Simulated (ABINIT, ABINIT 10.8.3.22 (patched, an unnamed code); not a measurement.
# Quasiparticle gap of RbCaH3 (Pm-3m) in ABINIT

Wanted: ground state, empty states, screening and self-energy for RbCaH3 (Pm-3m).

Method: LDA and many-body steps on it, plane waves, in ABINIT 10.8.3.22 (patched build).

## (1) Set-up

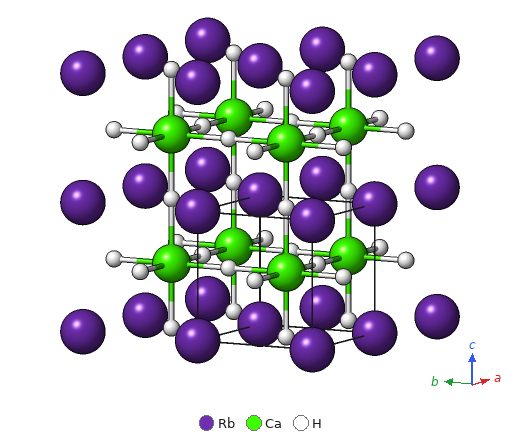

Start, viewed from a free direction; rubidium purple, calcium green, hydrogen white. 2×2×2 cells are drawn. Some periodic images of atoms are drawn too.

The cell and positions come from the Crystallography Open Database and are kept as given unless a step says otherwise.

## (2) Ground state

This step: ABINIT 10.8.3.22 (patched build); DFT, LDA, plane waves, norm-conserving pseudopotentials.

The ground-state density comes first.

File run.abi:

```
acell 3*1.0 Angstrom
rprim 
  4.547000000000 0.000000000000 0.000000000000
  0.000000000000 4.547000000000 0.000000000000
  0.000000000000 0.000000000000 4.547000000000
ntypat 3
znucl 37 20 1
natom 5
typat 1 2 3 3 3
xred 
  0.000000000000 0.000000000000 0.000000000000
  0.500000000000 0.500000000000 0.500000000000
  0.000000000000 0.500000000000 0.500000000000
  0.500000000000 0.000000000000 0.500000000000
  0.500000000000 0.500000000000 0.000000000000
pp_dirpath "pseudos"
pseudos "Rb.upf, Ca.upf, H.upf"
ecut 31
ngkpt 4 4 4
nshiftk 1
shiftk 0 0 0
kptopt 1
chksymbreak 0
nband 17
occopt 1
tolvrs 1e-10
nstep 60
prtwf 0
optforces 0
optstress 0
indata_prefix "in"
outdata_prefix "out"
tmpdata_prefix "tmp"
```

Command:

```
abinit run.abi > log
```

Numbers of over 12 decimals in the logs are rounded to 6 here.

The log of the run:

```text
.Version 10.8.3.22 of ABINIT. v10.8.2 released Aug 2026.

 Symmetries : space group Pm -3 m (#221); Bravais cP (primitive cubic)
================================================================================
 Values of the parameters that define the memory need of the present run
     intxc =       0    ionmov =       0      iscf =       7    lmnmax =       6
     lnmax =       6     mgfft =      45  mpssoang =       3    mqgrid =    3001
     natom =       5  nloc_mem =       1    nspden =       1   nspinor =       1
    nsppol =       1      nsym =      48    n1xccc =    2501    ntypat =       3
    occopt =       1   xclevel =       1
-    mband =          17        mffmem =           1         mkmem =          10
       mpw =        5244          nfft =       91125          nkpt =          10
================================================================================
  Rough estimation (10% accuracy) of disk space for files :
================================================================================

--------------------------------------------------------------------------------
------------- Echo of variables that govern the present computation ------------
--------------------------------------------------------------------------------
 -outvars: echo values of preprocessed input variables --------
            acell      1.8897261259E+00  1.8897261259E+00  1.8897261259E+00 Bohr

      chksymbreak           0
             ecut      3.10000000E+01 Hartree
-          fftalg         112

              ixc       -1012
              kpt      0.00000000E+00  0.00000000E+00  0.00000000E+00
                       2.50000000E-01  0.00000000E+00  0.00000000E+00
                       5.00000000E-01  0.00000000E+00  0.00000000E+00
                       2.50000000E-01  2.50000000E-01  0.00000000E+00
                       5.00000000E-01  2.50000000E-01  0.00000000E+00
                       5.00000000E-01  5.00000000E-01  0.00000000E+00
                       2.50000000E-01  2.50000000E-01  2.50000000E-01
                       5.00000000E-01  2.50000000E-01  2.50000000E-01
                       5.00000000E-01  5.00000000E-01  2.50000000E-01
                       5.00000000E-01  5.00000000E-01  5.00000000E-01
         kptrlatt        4    0    0      0    4    0      0    0    4
          kptrlen      3.43703388E+01
P           mkmem          10
            natom           5
            nband          17
            ngfft          45      45      45
             nkpt          10
            nstep          60
             nsym          48
           ntypat           3
              occ      2.000000  2.000000  2.000000  2.000000  2.000000  2.000000
                       2.000000  2.000000  2.000000  2.000000  2.000000  0.000000
                       0.000000  0.000000  0.000000  0.000000  0.000000
        optforces           0
        optstress           0
            prtwf           0
            rprim      4.5470000000E+00  0.0000000000E+00  0.0000000000E+00
                       0.0000000000E+00  4.5470000000E+00  0.0000000000E+00
[...]
spgroup         221

           tolvrs      1.00000000E-10

             xred      0.0000000000E+00  0.0000000000E+00  0.0000000000E+00
[...]
znucl       37.00000   20.00000    1.00000

================================================================================

 chkinp: Checking input parameters for consistency.

================================================================================
== DATASET  1 ==================================================================
-   mpi_nproc: 1, omp_nthreads: -1 (-1 if OMP is not activated)

--- !DatasetInfo
iteration_state: {dtset: 1, }
dimensions: {natom: 5, nkpt: 10, mband: 17, nsppol: 1, nspinor: 1, nspden: 1, mpw: 5244, }
cutoff_energies: {ecut:  31.0, pawecutdg:  -1.0, }
electrons: {nelect:   2.20000000E+01, charge:   0.00000000E+00, occopt:   1.00000000E+00, tsmear:   1.00000000E-02, }

 Real(R)+Recip(G) space primitive vectors, cartesian coordinates (Bohr,Bohr^-1):
 R(1)=  8.5925847  0.0000000  0.0000000  G(1)=  0.1163794  0.0000000  0.0000000
 R(2)=  0.0000000  8.5925847  0.0000000  G(2)=  0.0000000  0.1163794  0.0000000
 R(3)=  0.0000000  0.0000000  8.5925847  G(3)=  0.0000000  0.0000000  0.1163794
 Unit cell volume ucvol=  6.3441211E+02 bohr^3
 Angles (23,13,12)=  9.00000000E+01  9.00000000E+01  9.00000000E+01 degrees

 getcut: wavevector=  0.0000  0.0000  0.0000  ngfft=  45  45  45
         ecut(hartree)=     31.000   => boxcut(ratio)=   2.04307

--- Pseudopotential description ------------------------------------------------
- Rb Generated using ONCVPSP code by D. R. Hamann
- 37.00000   9.00000  180309                  znucl, zion, pspdat
12 -1012 2 -1 2226                            pspcod,pspxc,lmax,lloc,mmax
     nproj     2     2     2
  pspatm : epsatm=   34.43095479
         --- l  ekb(1:nproj) -->
[...]
pspatm: atomic psp has been read  and splines computed

- Ca Generated using ONCVPSP code by D. R. Hamann
- 20.00000  10.00000  180309                  znucl, zion, pspdat
12 -1012 2 -1 1724                            pspcod,pspxc,lmax,lloc,mmax
     nproj     2     2     2
  pspatm : epsatm=   12.51424511
         --- l  ekb(1:nproj) -->
[...]
pspatm: atomic psp has been read  and splines computed

- H Generated using ONCVPSP code by D. R. Hamann
-  1.00000   1.00000  180309                  znucl, zion, pspdat
12 -1012 1 -1 1180                            pspcod,pspxc,lmax,lloc,mmax
     nproj     2     1     0
  pspatm : epsatm=    0.35439867
         --- l  ekb(1:nproj) -->
[...]
1   -0.275071
 pspatm: atomic psp has been read  and splines computed

   1.05618471E+03                                ecore*ucvol(ha*bohr**3)
--------------------------------------------------------------------------------

_setup2: Arith. and geom. avg. npw (full set) are    5232.297    5232.279

================================================================================

--- !BeginCycle
iteration_state: {dtset: 1, }
solver: {iscf: 7, nstep: 60, nline: 4, wfoptalg: 0, }
tolerances: {tolvrs: 1.00E-10, }

     iter   Etot(hartree)      deltaE(h)  residm     vres2
 ETOT  1  -67.507487728033    -6.751E+01 5.297E-02 2.520E+02
 ETOT  2  -67.577565480936    -7.008E-02 1.995E-02 2.932E+01
 ETOT  3  -67.579504985599    -1.940E-03 6.594E-02 6.108E+00
 ETOT  4  -67.579807081556    -3.021E-04 1.327E-03 1.256E-01
 ETOT  5  -67.579818444907    -1.136E-05 2.720E-04 2.940E-03
 ETOT  6  -67.579818808999    -3.641E-07 3.859E-04 1.409E-04
 ETOT  7  -67.579818825316    -1.632E-08 1.179E-04 1.209E-06
 ETOT  8  -67.579818825476    -1.596E-10 1.671E-04 1.747E-08
 ETOT  9  -67.579818825480    -4.476E-12 1.229E-04 3.715E-10
 ETOT 10  -67.579818825481    -1.378E-12 1.836E-04 1.571E-11

 At SCF step   10       vres2   =  1.57E-11 < tolvrs=  1.00E-10 =>converged.

--- !ResultsGS
iteration_state: {dtset: 1, }
comment   : Summary of ground state results
lattice_vectors:
- [  8.5925847,   0.0000000,   0.0000000, ]
- [  0.0000000,   8.5925847,   0.0000000, ]
- [  0.0000000,   0.0000000,   8.5925847, ]
lattice_lengths: [   8.59258,    8.59258,    8.59258, ]
lattice_angles: [ 90.000,  90.000,  90.000, ] # degrees, (23, 13, 12)
lattice_volume:   6.3441211E+02
convergence: {deltae: -1.378E-12, res2:  1.571E-11, residm:  1.836E-04, diffor:  0.000E+00, }
etotal    :  -6.75798188E+01
entropy   :   0.00000000E+00
fermie    :  -6.52540829E-03
cartesian_stress_tensor: null
pressure_GPa: null
xred      :
- [  0.0000E+00,   0.0000E+00,   0.0000E+00, Rb]
- [  5.0000E-01,   5.0000E-01,   5.0000E-01, Ca]
- [  0.0000E+00,   5.0000E-01,   5.0000E-01,  H]
- [  5.0000E-01,   0.0000E+00,   5.0000E-01,  H]
- [  5.0000E-01,   5.0000E-01,   0.0000E+00,  H]
cartesian_forces: null
force_length_stats: {min: null, max: null, mean: null, }

 Integrated electronic density in atomic spheres:
 ------------------------------------------------
 Atom  Sphere_radius  Integrated_density
[...]
================================================================================

 ----iterations are completed or convergence reached----

 Mean square residual over all n,k,spin=   20.241E-07; max=  18.358E-05
 reduced coordinates (array xred) for    5 atoms
       0.000000000000      0.000000000000      0.000000000000
       0.500000000000      0.500000000000      0.500000000000
       0.000000000000      0.500000000000      0.500000000000
       0.500000000000      0.000000000000      0.500000000000
       0.500000000000      0.500000000000      0.000000000000
 rms dE/dt=  0.0000E+00; max dE/dt=  0.0000E+00; dE/dt below (all hartree)
    1       0.000000000000      0.000000000000      0.000000000000
    2       0.000000000000      0.000000000000      0.000000000000
    3       0.000000000000      0.000000000000      0.000000000000
    4       0.000000000000      0.000000000000      0.000000000000
    5       0.000000000000      0.000000000000      0.000000000000

 cartesian coordinates (angstrom) at end:
    1      0.000000     0.000000     0.000000
    2      2.273500     2.273500     2.273500
    3      0.000000     2.273500     2.273500
    4      2.273500     0.000000     2.273500
    5      2.273500     2.273500     0.000000
 length scales=  1.889726125908  1.889726125908  1.889726125908 bohr
              =  1.000000000000  1.000000000000  1.000000000000 angstroms
 prteigrs : about to open file out_EIG
 Fermi (or HOMO) energy (hartree) =  -0.00653   Average Vxc (hartree)=  -0.30501
 Eigenvalues (hartree) for nkpt=  10  k points:
 kpt#   1, nband= 17, wtk=  0.01563, kpt=  0.0000  0.0000  0.0000 (reduced coord)
  -1.41121   -0.93480   -0.72233   -0.72233   -0.72233   -0.34883   -0.34883   -0.34883
  -0.10962   -0.01995   -0.01995    0.21017    0.21017    0.21017    0.25867    0.25870
   0.26149
 prteigrs : prtvol=0 or 1, do not print more k-points.

--- !EnergyTerms
iteration_state     : {dtset: 1, }
comment             : Components of total free energy in Hartree
kinetic             :  2.20551731399630E+01
hartree             :  1.49536679153449E+01
xc                  : -1.52821203974081E+01
Ewald energy        : -4.11470160702013E+01
psp_core            :  1.66482431963364E+00
local_psp           : -5.15301489593952E+01
non_local_psp       :  1.70580122658162E+00
total_energy        : -6.75798188254814E+01
total_energy_eV     : -1.83894055249359E+03
band_energy         : -1.13147495156422E+01

== END DATASET(S) ==============================================================
================================================================================

 -outvars: echo values of variables after computation  --------
           etotal     -6.7579818825E+01
            nband          17
             nkpt          10
          spgroup         221
 [... the other variables as echoed above ...]

 Calculation completed.
```

Run time: 20 s. Hardware: 1 MPI rank of Arm Neoverse V2, shared host; peak memory 0.08 GiB.

This step gave:

* total energy: -1838.9406 eV
* gap: 2.932 eV
* k of the valence top: 0.5, 0.5, 0
* k of the conduction bottom: 0.5, 0.5, 0
* least direct gap: 2.932 eV

The gap is direct, at (0.500, 0.500, 0.000).

## (3) Empty states on the mesh, 2×2×2 mesh, 179 bands

The sums over transitions need many empty states on a uniform mesh; this step solves for them.

Edit run.abi of step 2 so:

```diff
@@ -18,3 +18,3 @@
 ecut 31
-ngkpt 4 4 4
+ngkpt 2 2 2
 nshiftk 1
@@ -23,9 +23,10 @@
 chksymbreak 0
-nband 17
-occopt 1
-tolvrs 1e-10
+iscf -2
+irdden 1
+istwfk *1
+nband 179
+nbdbuf 16
+tolwfr 1e-09
 nstep 60
-prtwf 0
-optforces 0
-optstress 0
+prtvol 0
 indata_prefix "in"
```

Command:

```
abinit run.abi > log
```

The log of the run:

```text
.Version 10.8.3.22 of ABINIT. v10.8.2 released Aug 2026.

 Symmetries : space group Pm -3 m (#221); Bravais cP (primitive cubic)
[... echo of the input left out ...]
== DATASET  1 ==================================================================
-   mpi_nproc: 1, omp_nthreads: -1 (-1 if OMP is not activated)

--- !DatasetInfo
iteration_state: {dtset: 1, }
dimensions: {natom: 5, nkpt: 4, mband: 179, nsppol: 1, nspinor: 1, nspden: 1, mpw: 5248, }
cutoff_energies: {ecut:  31.0, pawecutdg:  -1.0, }
electrons: {nelect:   2.20000000E+01, charge:   0.00000000E+00, occopt:   1.00000000E+00, tsmear:   1.00000000E-02, }

 Real(R)+Recip(G) space primitive vectors, cartesian coordinates (Bohr,Bohr^-1):
 R(1)=  8.5925847  0.0000000  0.0000000  G(1)=  0.1163794  0.0000000  0.0000000
 R(2)=  0.0000000  8.5925847  0.0000000  G(2)=  0.0000000  0.1163794  0.0000000
 R(3)=  0.0000000  0.0000000  8.5925847  G(3)=  0.0000000  0.0000000  0.1163794
 Unit cell volume ucvol=  6.3441211E+02 bohr^3
 Angles (23,13,12)=  9.00000000E+01  9.00000000E+01  9.00000000E+01 degrees

 getcut: wavevector=  0.0000  0.0000  0.0000  ngfft=  45  45  45
         ecut(hartree)=     31.000   => boxcut(ratio)=   2.04307

--- Pseudopotential description ------------------------------------------------
- Rb Generated using ONCVPSP code by D. R. Hamann
- 37.00000   9.00000  180309                  znucl, zion, pspdat
12 -1012 2 -1 2226                            pspcod,pspxc,lmax,lloc,mmax
     nproj     2     2     2
  pspatm : epsatm=   34.43095479
         --- l  ekb(1:nproj) -->
             0    9.016699   -0.508289
             1    3.217695   -0.387021
             2    1.152608   -1.054299
 pspatm: atomic psp has been read  and splines computed

- Ca Generated using ONCVPSP code by D. R. Hamann
- 20.00000  10.00000  180309                  znucl, zion, pspdat
12 -1012 2 -1 1724                            pspcod,pspxc,lmax,lloc,mmax
     nproj     2     2     2
  pspatm : epsatm=   12.51424511
         --- l  ekb(1:nproj) -->
[...]
pspatm: atomic psp has been read  and splines computed

- H Generated using ONCVPSP code by D. R. Hamann
-  1.00000   1.00000  180309                  znucl, zion, pspdat
12 -1012 1 -1 1180                            pspcod,pspxc,lmax,lloc,mmax
     nproj     2     1     0
  pspatm : epsatm=    0.35439867
         --- l  ekb(1:nproj) -->
[...]
1   -0.275071
 pspatm: atomic psp has been read  and splines computed

--------------------------------------------------------------------------------

================================================================================
 prteigrs : about to open file out_EIG
 Non-SCF case, kpt    1 (  0.00000  0.00000  0.00000), residuals and eigenvalues=
  5.22E-10  9.71E-11  6.55E-11  6.05E-10  9.78E-10  1.82E-10  2.04E-10  3.45E-10
  1.33E-10  1.74E-10  4.18E-10  1.76E-10  5.42E-10  7.74E-10  8.72E-11  1.05E-10
  2.63E-10  1.17E-10  4.10E-10  2.17E-10  2.43E-10  4.74E-10  1.60E-10  2.86E-10
[...]
-1.4112E+00 -9.3480E-01 -7.2233E-01 -7.2233E-01 -7.2233E-01 -3.4883E-01
 -3.4883E-01 -3.4883E-01 -1.0962E-01 -1.9952E-02 -1.9952E-02  2.1017E-01
  2.1017E-01  2.1017E-01  2.5867E-01  2.5867E-01  2.5867E-01  2.6152E-01
[...]
2.6513E+00  2.6513E+00  2.6513E+00  2.6783E+00  2.6783E+00  2.6783E+00
  2.7394E+00  2.7538E+00  2.7538E+00  2.7538E+00  2.7735E+00  2.7834E+00
  2.7834E+00  2.7835E+00  2.7919E+00  2.7919E+00  2.8309E+00
 prteigrs : prtvol=0 or 1, do not print more k-points.

--- !ResultsGS
iteration_state: {dtset: 1, }
comment   : Summary of ground state results
lattice_vectors:
- [  8.5925847,   0.0000000,   0.0000000, ]
- [  0.0000000,   8.5925847,   0.0000000, ]
- [  0.0000000,   0.0000000,   8.5925847, ]
lattice_lengths: [   8.59258,    8.59258,    8.59258, ]
lattice_angles: [ 90.000,  90.000,  90.000, ] # degrees, (23, 13, 12)
lattice_volume:   6.3441211E+02
convergence: {deltae:  0.000E+00, res2:  0.000E+00, residm:  9.958E-10, diffor:  0.000E+00, }
etotal    :  -6.75798188E+01
entropy   :   0.00000000E+00
fermie    :  -6.52540829E-03
cartesian_stress_tensor: null
pressure_GPa: null
xred      :
- [  0.0000E+00,   0.0000E+00,   0.0000E+00, Rb]
- [  5.0000E-01,   5.0000E-01,   5.0000E-01, Ca]
- [  0.0000E+00,   5.0000E-01,   5.0000E-01,  H]
- [  5.0000E-01,   0.0000E+00,   5.0000E-01,  H]
- [  5.0000E-01,   5.0000E-01,   0.0000E+00,  H]
cartesian_forces: null
force_length_stats: {min: null, max: null, mean: null, }

 Integrated electronic density in atomic spheres:
 ------------------------------------------------
 Atom  Sphere_radius  Integrated_density
[...]
================================================================================

 ----iterations are completed or convergence reached----

 Mean square residual over all n,k,spin=   40.405E-11; max=  99.576E-11
 reduced coordinates (array xred) for    5 atoms
[...]
0.500000000000      0.500000000000      0.000000000000

 cartesian coordinates (angstrom) at end:
    1      0.000000     0.000000     0.000000
    2      2.273500     2.273500     2.273500
    3      0.000000     2.273500     2.273500
    4      2.273500     0.000000     2.273500
    5      2.273500     2.273500     0.000000
 length scales=  1.889726125908  1.889726125908  1.889726125908 bohr
              =  1.000000000000  1.000000000000  1.000000000000 angstroms
 prteigrs : about to open file out_EIG
 Eigenvalues (hartree) for nkpt=   4  k points:
 kpt#   1, nband=179, wtk=  0.12500, kpt=  0.0000  0.0000  0.0000 (reduced coord)
[...]
2.65098    2.65098    2.65129    2.65129    2.65129    2.67827    2.67827    2.67827
   2.73937    2.75375    2.75375    2.75376    2.77345    2.78338    2.78338    2.78351
   2.79191    2.79195    2.83092
 prteigrs : prtvol=0 or 1, do not print more k-points.

== END DATASET(S) ==============================================================
================================================================================

 -outvars: echo values of variables after computation  --------
            nband         179
             nkpt           4
          spgroup         221
 [... the other variables as echoed above ...]

 Calculation completed.
```

Elapsed: 1.9 min, on 1 MPI rank; peak memory 0.14 GiB.

Numbers from this step:

- gap: 2.932 eV
- k of the valence top: 0.5, 0.5, 0
- k of the conduction bottom: 0.5, 0.5, 0
- least direct gap: 2.932 eV
- k points computed: 4
- lowest point of the top converged band, above the valence top: 72.3230 eV

On this mesh the gap is 2.932 eV.

(Continued in part 2 of 2.)

[Paths, hosts, dates, memory and timing lines, banners, echoed tables and standing remarks are left out of the program output.]

[Logs are printed without paths, hosts, clocks, repeated set-up lines and the standing remarks that a program may print on its own settings, such as how far it seeks lower states.]

[Runs of the session that timed out or met a known fault of the program may be left out.]

[Hosts, paths, dates, database ids (printed as entryN), source tags and the programs' standing remarks are cut or masked in the printed files.]

[G0W0 gaps are taken among the corrected bands and points alone; a level outside them can change the order at an edge.]

[Where the unnamed code stands beside ABINIT at settings called matched, ABINIT's density can come from a denser mesh and the files from another edition; pairs whose starting gaps differed by over 0.03 eV were left out, so agreement reads better than it is.]
